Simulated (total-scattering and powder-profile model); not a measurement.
# HgSeO₃: the same powder, randomly packed and textured

HgSeO₃ in the orthorhombic space group Pnma, a = 6.110 Å, b = 8.205 Å and c = 5.868 Å. The lines were simulated for Co Kα₁ and Kα₂ radiation, once for crystallites that point in all directions alike and once for a sample with a preferred orientation. Lines that stand closer than their width are drawn as one, and each pattern is scaled to its own strongest.

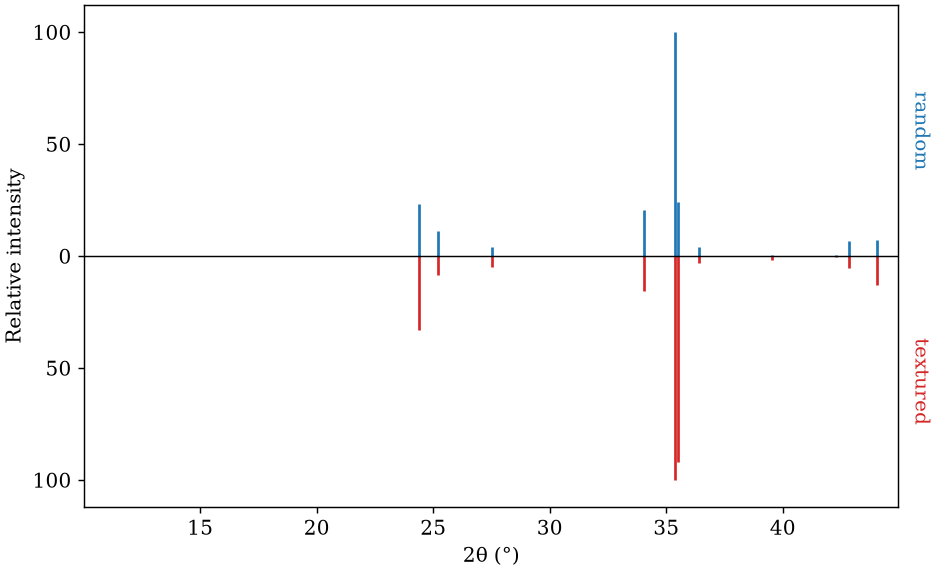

The clearest sign is the peak at 35.5°, (002): 24 % of the strongest in the random powder, 92 % in the textured one. The texture follows the March–Dollase function with parameter 0.7, under 1: crystallites lie mostly with (001) planes parallel to the sample's surface, as plates do, and reflections of planes near to them gain.
